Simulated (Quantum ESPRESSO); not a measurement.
**Run report: SnSe, band-structure run (part 1 of 2)**

SnSe (Pnma, 8 atoms in the cell), computed with Kohn-Sham DFT of a periodic cell, PBEsol, GBRV 1.5 PBEsol, no spin polarisation (Quantum ESPRESSO 7.5).

The structure derives from an entry of the Crystallography Open Database.

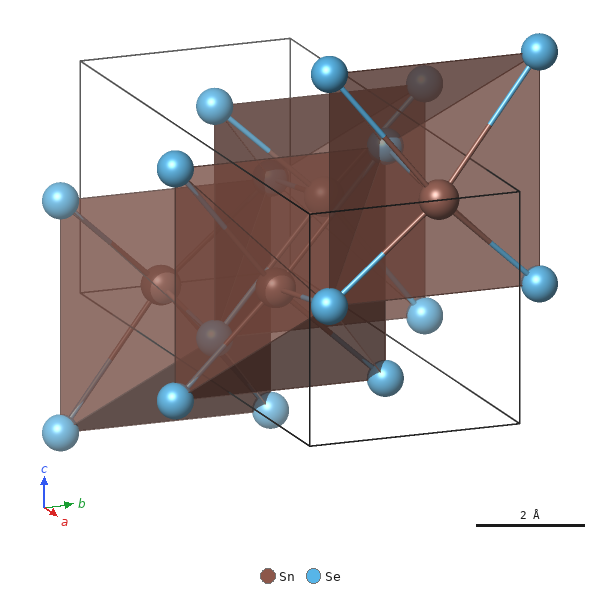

Figure 1. The structure (polyhedral view of the cell of the calculation, seen slightly off an axis; polyhedra are completed across the faces of the cell). An atom can appear more than once, as a periodic image.

## Input
```
&CONTROL
  calculation = 'scf'
  prefix = 'pwscf'
  outdir = './tmp'
  pseudo_dir = './pseudo'
  tprnfor = .true.
  tstress = .true.
  disk_io = 'low'
/
&SYSTEM
  ibrav = 0
  celldm(1) = 8
  nat = 8
  ntyp = 2
  ecutwfc = 68
  ecutrho = 544
  nbnd = 52
  occupations = 'smearing'
  smearing = 'fd'
  degauss = 0.00367493
/
&ELECTRONS
  conv_thr = 1.6d-09
  electron_maxstep = 120
  mixing_beta = 0.5
/
ATOMIC_SPECIES
Sn   118.7100 sn_pbesol_v1.4.uspp.F.UPF
Se    78.9710 se_pbesol_v1.uspp.F.UPF
CELL_PARAMETERS alat
  2.6975840429033   0.0000000000000   0.0000000000000
  0.0000000000000   0.9897440577727   0.0000000000000
  0.0000000000000   0.0000000000000   1.0535223144789
ATOMIC_POSITIONS crystal
Sn     0.8770000000    0.7500000000    0.9090000000
Sn     0.6230000000    0.2500000000    0.4090000000
Sn     0.3770000000    0.7500000000    0.5910000000
Sn     0.1230000000    0.2500000000    0.0910000000
Se     0.6430000000    0.7500000000    0.9840000000
Se     0.8570000000    0.2500000000    0.4840000000
Se     0.1430000000    0.7500000000    0.5160000000
Se     0.3570000000    0.2500000000    0.0160000000
K_POINTS automatic
3 6 6 0 0 0
```

## File bands.in
```
&CONTROL
  calculation = 'bands'
  prefix = 'pwscf'
  outdir = './tmp'
  pseudo_dir = './pseudo'
  disk_io = 'low'
  verbosity = 'high'
/
&SYSTEM
  ibrav = 0
  celldm(1) = 8
  nat = 8
  ntyp = 2
  ecutwfc = 68
  ecutrho = 544
  nbnd = 52
  occupations = 'smearing'
  smearing = 'fd'
  degauss = 0.00367493
/
&ELECTRONS
  conv_thr = 1d-08
  electron_maxstep = 120
  mixing_beta = 0.5
  diago_full_acc = .true.
  startingwfc = 'random'
/
ATOMIC_SPECIES
Sn   118.7100 sn_pbesol_v1.4.uspp.F.UPF
Se    78.9710 se_pbesol_v1.uspp.F.UPF
CELL_PARAMETERS alat
  2.6975840429033   0.0000000000000   0.0000000000000
  0.0000000000000   0.9897440577727   0.0000000000000
  0.0000000000000   0.0000000000000   1.0535223144789
ATOMIC_POSITIONS crystal
Sn     0.8770000000    0.7500000000    0.9090000000
Sn     0.6230000000    0.2500000000    0.4090000000
Sn     0.3770000000    0.7500000000    0.5910000000
Sn     0.1230000000    0.2500000000    0.0910000000
Se     0.6430000000    0.7500000000    0.9840000000
Se     0.8570000000    0.2500000000    0.4840000000
Se     0.1430000000    0.7500000000    0.5160000000
Se     0.3570000000    0.2500000000    0.0160000000
K_POINTS crystal
60
 0.0000000000  0.0000000000  0.0000000000 1
 0.0000000000  0.0833333333  0.0000000000 1
 0.0000000000  0.1666666667  0.0000000000 1
 0.0000000000  0.2500000000  0.0000000000 1
 0.0000000000  0.3333333333  0.0000000000 1
 0.0000000000  0.4166666667  0.0000000000 1
 0.0000000000  0.5000000000  0.0000000000 1
 0.0000000000  0.5000000000  0.1000000000 1
 0.0000000000  0.5000000000  0.2000000000 1
 0.0000000000  0.5000000000  0.3000000000 1
 0.0000000000  0.5000000000  0.4000000000 1
 0.0000000000  0.5000000000  0.5000000000 1
 0.0000000000  0.4166666667  0.5000000000 1
 0.0000000000  0.3333333333  0.5000000000 1
 0.0000000000  0.2500000000  0.5000000000 1
 0.0000000000  0.1666666667  0.5000000000 1
 0.0000000000  0.0833333333  0.5000000000 1
 0.0000000000  0.0000000000  0.5000000000 1
 0.0000000000  0.0000000000  0.4000000000 1
 0.0000000000  0.0000000000  0.3000000000 1
 0.0000000000  0.0000000000  0.2000000000 1
 0.0000000000  0.0000000000  0.1000000000 1
 0.0000000000  0.0000000000  0.0000000000 1
 0.2500000000  0.0000000000  0.0000000000 1
 0.5000000000  0.0000000000  0.0000000000 1
 0.5000000000  0.0833333333  0.0000000000 1
 0.5000000000  0.1666666667  0.0000000000 1
 0.5000000000  0.2500000000  0.0000000000 1
 0.5000000000  0.3333333333  0.0000000000 1
 0.5000000000  0.4166666667  0.0000000000 1
 0.5000000000  0.5000000000  0.0000000000 1
 0.5000000000  0.5000000000  0.0833333333 1
 0.5000000000  0.5000000000  0.1666666667 1
 0.5000000000  0.5000000000  0.2500000000 1
 0.5000000000  0.5000000000  0.3333333333 1
 0.5000000000  0.5000000000  0.4166666667 1
 0.5000000000  0.5000000000  0.5000000000 1
 0.5000000000  0.4285714286  0.5000000000 1
 0.5000000000  0.3571428571  0.5000000000 1
 0.5000000000  0.2857142857  0.5000000000 1
 0.5000000000  0.2142857143  0.5000000000 1
 0.5000000000  0.1428571429  0.5000000000 1
 0.5000000000  0.0714285714  0.5000000000 1
 0.5000000000  0.0000000000  0.5000000000 1
 0.5000000000  0.0000000000  0.4285714286 1
 0.5000000000  0.0000000000  0.3571428571 1
 0.5000000000  0.0000000000  0.2857142857 1
 0.5000000000  0.0000000000  0.2142857143 1
 0.5000000000  0.0000000000  0.1428571429 1
 0.5000000000  0.0000000000  0.0714285714 1
 0.5000000000  0.0000000000  0.0000000000 1
 0.0000000000  0.0000000000  0.5000000000 1
 0.2500000000  0.0000000000  0.5000000000 1
 0.5000000000  0.0000000000  0.5000000000 1
 0.5000000000  0.5000000000  0.0000000000 1
 0.2500000000  0.5000000000  0.0000000000 1
 0.0000000000  0.5000000000  0.0000000000 1
 0.0000000000  0.5000000000  0.5000000000 1
 0.2500000000  0.5000000000  0.5000000000 1
 0.5000000000  0.5000000000  0.5000000000 1
```

Run on 2 threads of Intel Xeon (Sapphire Rapids), 128 GiB of memory available, shared host.

Launched with:
```bash
OMP_NUM_THREADS=1 mpirun -n 2 pw.x -nk 2 -in pw.in > pw.out
OMP_NUM_THREADS=1 mpirun -n 2 pw.x -nk 2 -in bands.in > bands.out
```

## Log
```
This program is part of the open-source Quantum ESPRESSO suite
     for quantum simulation of materials; please cite
         "P. Giannozzi et al., J. Phys.:Condens. Matter 21 395502 (2009);
         "P. Giannozzi et al., J. Phys.:Condens. Matter 29 465901 (2017);
         "P. Giannozzi et al., J. Chem. Phys. 152 154105 (2020);
          URL
     in publications or presentations arising from this work. More details at

     Message from routine setup:
     using ibrav=0 with symmetry is DISCOURAGED, use correct ibrav instead

     K-points division:     npool     =       2
     Subspace diagonalization in iterative solution of the eigenvalue problem:
     a serial algorithm will be used

     G-vector sticks info
     --------------------
     sticks:   dense  smooth     PW     G-vecs:    dense   smooth      PW
     Sum        7415    3701   1055               308693   109049   16557

     Using Slab Decomposition

     bravais-lattice index     =            0
     lattice parameter (alat)  =       8.0000  a.u.
     unit-cell volume          =    1440.1628 (a.u.)^3
     number of atoms/cell      =            8
     number of atomic types    =            2
     number of electrons       =        80.00
     number of Kohn-Sham states=           52
     kinetic-energy cutoff     =      68.0000  Ry
     charge density cutoff     =     544.0000  Ry
     scf convergence threshold =      1.6E-09
     mixing beta               =       0.5000
     number of iterations used =            8  plain     mixing
     Exchange-correlation= SLA  PW   PSX  PSC
                           (   1   4  10   8   0   0   0)

     celldm(1)=   8.000000  celldm(2)=   0.000000  celldm(3)=   0.000000
     celldm(4)=   0.000000  celldm(5)=   0.000000  celldm(6)=   0.000000

     crystal axes: (cart. coord. in units of alat)
               a(1) = (   2.697584   0.000000   0.000000 )
               a(2) = (   0.000000   0.989744   0.000000 )
               a(3) = (   0.000000   0.000000   1.053522 )

     reciprocal axes: (cart. coord. in units 2 pi/alat)
               b(1) = (  0.370702  0.000000  0.000000 )
               b(2) = (  0.000000  1.010362  0.000000 )
               b(3) = (  0.000000  0.000000  0.949197 )

     PseudoPot. # 1 for Sn read from file:
     sn_pbesol_v1.4.uspp.F.UPF
     Pseudo is Ultrasoft + core correction, Zval = 14.0
     Generated by new atomic code, or converted to UPF format
     Using radial grid of  891 points,  6 beta functions with:
                l(1) =   0
                l(2) =   0
                l(3) =   1
                l(4) =   1
                l(5) =   2
                l(6) =   2
     Q(r) pseudized with  8 coefficients,  rinner =    1.350   1.350   1.350
                                                       1.350   1.350

     PseudoPot. # 2 for Se read from file:
     se_pbesol_v1.uspp.F.UPF
     Pseudo is Ultrasoft + core correction, Zval =  6.0
     Generated by new atomic code, or converted to UPF format
     Using radial grid of  877 points,  6 beta functions with:
                l(1) =   0
                l(2) =   0
                l(3) =   1
                l(4) =   1
                l(5) =   2
                l(6) =   2
     Q(r) pseudized with  8 coefficients,  rinner =    1.300   1.300   1.300
                                                       1.300   1.300

     atomic species   valence    mass     pseudopotential
     Sn               14.00   118.71000     Sn( 1.00)
     Se                6.00    78.97100     Se( 1.00)

      8 Sym. Ops., with inversion, found ( 6 have fractional translation)

   Cartesian axes

     site n.     atom                  positions (alat units)
         1        Sn     tau(   1) = (   2.3657812   0.7423080   0.9576518  )
         2        Sn     tau(   2) = (   1.6805949   0.2474360   0.4308906  )
         3        Sn     tau(   3) = (   1.0169892   0.7423080   0.6226317  )
         4        Sn     tau(   4) = (   0.3318028   0.2474360   0.0958705  )
         5        Se     tau(   5) = (   1.7345465   0.7423080   1.0366660  )
         6        Se     tau(   6) = (   2.3118295   0.2474360   0.5099048  )
         7        Se     tau(   7) = (   0.3857545   0.7423080   0.5436175  )
         8        Se     tau(   8) = (   0.9630375   0.2474360   0.0168564  )

     number of k points=    32  Fermi-Dirac smearing, width (Ry)=  0.0037
                       cart. coord. in units 2pi/alat
        k(    1) = (   0.0000000   0.0000000   0.0000000), wk =   0.0185185
        k(    2) = (   0.0000000   0.0000000   0.1581995), wk =   0.0370370
        k(    3) = (   0.0000000   0.0000000   0.3163989), wk =   0.0370370
        k(    4) = (   0.0000000   0.0000000  -0.4745984), wk =   0.0185185
        k(    5) = (   0.0000000   0.1683937   0.0000000), wk =   0.0370370
        k(    6) = (   0.0000000   0.1683937   0.1581995), wk =   0.0740741
        k(    7) = (   0.0000000   0.1683937   0.3163989), wk =   0.0740741
        k(    8) = (   0.0000000   0.1683937  -0.4745984), wk =   0.0370370
        k(    9) = (   0.0000000   0.3367874   0.0000000), wk =   0.0370370
        k(   10) = (   0.0000000   0.3367874   0.1581995), wk =   0.0740741
        k(   11) = (   0.0000000   0.3367874   0.3163989), wk =   0.0740741
        k(   12) = (   0.0000000   0.3367874  -0.4745984), wk =   0.0370370
        k(   13) = (   0.0000000  -0.5051811   0.0000000), wk =   0.0185185
        k(   14) = (   0.0000000  -0.5051811   0.1581995), wk =   0.0370370
        k(   15) = (   0.0000000  -0.5051811   0.3163989), wk =   0.0370370
        k(   16) = (   0.0000000  -0.5051811  -0.4745984), wk =   0.0185185
        k(   17) = (   0.1235674   0.0000000   0.0000000), wk =   0.0370370
        k(   18) = (   0.1235674   0.0000000   0.1581995), wk =   0.0740741
        k(   19) = (   0.1235674   0.0000000   0.3163989), wk =   0.0740741
        k(   20) = (   0.1235674   0.0000000  -0.4745984), wk =   0.0370370
        k(   21) = (   0.1235674   0.1683937   0.0000000), wk =   0.0740741
        k(   22) = (   0.1235674   0.1683937   0.1581995), wk =   0.1481481
        k(   23) = (   0.1235674   0.1683937   0.3163989), wk =   0.1481481
        k(   24) = (   0.1235674   0.1683937  -0.4745984), wk =   0.0740741
        k(   25) = (   0.1235674   0.3367874   0.0000000), wk =   0.0740741
        k(   26) = (   0.1235674   0.3367874   0.1581995), wk =   0.1481481
        k(   27) = (   0.1235674   0.3367874   0.3163989), wk =   0.1481481
        k(   28) = (   0.1235674   0.3367874  -0.4745984), wk =   0.0740741
        k(   29) = (   0.1235674  -0.5051811   0.0000000), wk =   0.0370370
        k(   30) = (   0.1235674  -0.5051811   0.1581995), wk =   0.0740741
        k(   31) = (   0.1235674  -0.5051811   0.3163989), wk =   0.0740741
        k(   32) = (   0.1235674  -0.5051811  -0.4745984), wk =   0.0370370

     Dense  grid:   308693 G-vectors     FFT dimensions: ( 162,  60,  64)

     Smooth grid:   109049 G-vectors     FFT dimensions: ( 120,  48,  48)

     Initial potential from superposition of free atoms

     starting charge      75.9996, renormalised to      80.0000
     Starting wfcs are   52 randomized atomic wfcs

     Self-consistent Calculation

     iteration #  1     ecut=    68.00 Ry     beta= 0.50
     Davidson diagonalization with overlap
     ethr =  1.00E-02,  avg # of iterations =  3.5

     total energy              =    -808.53050368 Ry
     estimated scf accuracy    <       2.49162072 Ry

     iteration #  2     ecut=    68.00 Ry     beta= 0.50
     Davidson diagonalization with overlap
     ethr =  3.11E-03,  avg # of iterations =  2.0

     total energy              =    -809.11364934 Ry
     estimated scf accuracy    <       0.17400282 Ry

     iteration #  3     ecut=    68.00 Ry     beta= 0.50
     Davidson diagonalization with overlap
     ethr =  2.18E-04,  avg # of iterations =  2.5

     total energy              =    -809.14738086 Ry
     estimated scf accuracy    <       0.01278344 Ry

     iteration #  4     ecut=    68.00 Ry     beta= 0.50
     Davidson diagonalization with overlap
     ethr =  1.60E-05,  avg # of iterations =  6.2

     total energy              =    -809.14853231 Ry
     estimated scf accuracy    <       0.00235477 Ry

     iteration #  5     ecut=    68.00 Ry     beta= 0.50
     Davidson diagonalization with overlap
     ethr =  2.94E-06,  avg # of iterations =  3.3

     total energy              =    -809.14903938 Ry
     estimated scf accuracy    <       0.00024342 Ry

     iteration #  6     ecut=    68.00 Ry     beta= 0.50
     Davidson diagonalization with overlap
     ethr =  3.04E-07,  avg # of iterations =  4.8

     total energy              =    -809.14909953 Ry
     estimated scf accuracy    <       0.00003398 Ry

     iteration #  7     ecut=    68.00 Ry     beta= 0.50
     Davidson diagonalization with overlap
     ethr =  4.25E-08,  avg # of iterations =  5.8

     total energy              =    -809.14912882 Ry
     estimated scf accuracy    <       0.00000681 Ry

     iteration #  8     ecut=    68.00 Ry     beta= 0.50
     Davidson diagonalization with overlap
     ethr =  8.51E-09,  avg # of iterations =  4.1

     total energy              =    -809.14913139 Ry
     estimated scf accuracy    <       0.00000018 Ry

     iteration #  9     ecut=    68.00 Ry     beta= 0.50
     Davidson diagonalization with overlap
     ethr =  2.29E-10,  avg # of iterations =  8.1

     total energy              =    -809.14913175 Ry
     estimated scf accuracy    <       0.00000003 Ry

     iteration # 10     ecut=    68.00 Ry     beta= 0.50
     Davidson diagonalization with overlap
     ethr =  3.76E-11,  avg # of iterations =  4.7

     End of self-consistent calculation

          k = 0.0000 0.0000 0.0000 ( 13643 PWs)   bands (ev):

   -13.4541 -13.4415 -13.4390 -13.4385 -13.4352 -13.4331 -13.4330 -13.4274
   -13.4260 -13.4222 -13.4176 -13.4070 -13.4042 -13.4016 -13.3864 -13.3826
   -13.3746 -13.3716 -13.3701 -13.3593  -6.0122  -5.6808  -4.9156  -4.4402
     0.5643   1.6244   2.3923   2.6759   2.8020   4.3359   4.4219   4.4668
     4.9148   4.9723   5.5954   6.0077   6.2919   6.6274   7.0503   7.2698
     8.5651  10.7336  10.7902  10.8147  11.1201  11.1777  12.1034  12.3115
    12.3843  12.4427  13.0477  13.7622

          k = 0.0000 0.0000 0.1582 ( 13644 PWs)   bands (ev):

   -13.4525 -13.4401 -13.4396 -13.4392 -13.4352 -13.4344 -13.4336 -13.4287
   -13.4234 -13.4188 -13.4165 -13.4074 -13.4039 -13.4021 -13.3864 -13.3817
   -13.3758 -13.3726 -13.3693 -13.3599  -5.8953  -5.5727  -4.9055  -4.4725
     0.1986   1.3663   1.6712   2.3205   2.9084   4.5119   4.6028   5.0114
     5.0814   5.5965   5.7109   6.2203   6.3535   6.7907   7.1090   7.2621
     8.6613   9.8531  10.4473  10.6000  10.8501  11.1364  11.6553  11.6624
    12.2650  12.4356  12.8858  12.9703

          k = 0.0000 0.0000 0.3164 ( 13652 PWs)   bands (ev):

   -13.4484 -13.4416 -13.4405 -13.4392 -13.4373 -13.4346 -13.4335 -13.4317
   -13.4166 -13.4140 -13.4118 -13.4088 -13.4052 -13.4030 -13.3853 -13.3797
   -13.3788 -13.3748 -13.3671 -13.3618  -5.5827  -5.2814  -4.9570  -4.6140
    -0.2697   0.5498   1.0013   1.5986   3.3944   4.7525   5.0981   5.5311
     5.8321   5.9014   6.0260   6.3811   6.5513   7.1034   7.3273   7.8312
     8.6899   9.2053   9.2353   9.4572  10.1932  10.3123  10.7586  10.7900
    11.6201  11.6956  13.0259  13.3698

          k = 0.0000 0.0000-0.4746 ( 13670 PWs)   bands (ev):

   -13.4438 -13.4438 -13.4419 -13.4419 -13.4346 -13.4346 -13.4342 -13.4342
   -13.4111 -13.4111 -13.4096 -13.4096 -13.4059 -13.4059 -13.3825 -13.3825
   -13.3773 -13.3773 -13.3643 -13.3643  -5.2039  -5.2039  -4.9113  -4.9113
    -0.1841  -0.1841   1.0591   1.0591   4.1408   4.1408   5.6945   5.6945
     6.0740   6.0740   6.3486   6.3486   7.0156   7.0156   7.4894   7.4894
     9.0343   9.0343   9.3775   9.3775   9.4239   9.4239  10.3983  10.3983
    10.7923  10.7923  13.6695  13.6695

          k = 0.0000 0.1684 0.0000 ( 13617 PWs)   bands (ev):

   -13.4483 -13.4405 -13.4404 -13.4367 -13.4360 -13.4344 -13.4325 -13.4301
   -13.4233 -13.4223 -13.4143 -13.4122 -13.4025 -13.3997 -13.3837 -13.3836
   -13.3750 -13.3731 -13.3699 -13.3610  -5.8660  -5.5562  -4.8584  -4.4535
     0.3625   1.2540   2.0027   2.1292   2.9192   4.3380   4.6651   4.7641
     4.9046   5.1332   5.8330   6.0995   6.2883   7.0634   7.0840   7.1273
     8.7686   9.6581  10.5597  10.8116  10.9283  11.1483  11.3752  11.6378
    12.2967  12.6201  12.6924  12.8739

          k = 0.0000 0.1684 0.1582 ( 13636 PWs)   bands (ev):

   -13.4480 -13.4421 -13.4407 -13.4378 -13.4349 -13.4343 -13.4325 -13.4315
   -13.4220 -13.4187 -13.4124 -13.4122 -13.4035 -13.3993 -13.3842 -13.3824
   -13.3758 -13.3742 -13.3692 -13.3614  -5.7535  -5.4532  -4.8466  -4.4760
     0.1716   1.2149   1.5742   1.9460   3.0744   3.8278   4.0056   5.1643
     5.3299   5.6469   5.7411   6.0371   6.8188   6.8917   7.2406   7.3409
     8.8616   9.3145   9.7915   9.8504  10.9194  10.9608  11.5318  11.7921
    12.1566  12.5913  12.7234  13.3141

          k = 0.0000 0.1684 0.3164 ( 13657 PWs)   bands (ev):
```

Cost: the PBEsol band structure behind this (8 atoms in its input) took 30 min (wall time) on 2 MPI ranks of Intel Xeon Platinum 8488C (Sapphire Rapids). The machine was shared with other jobs.
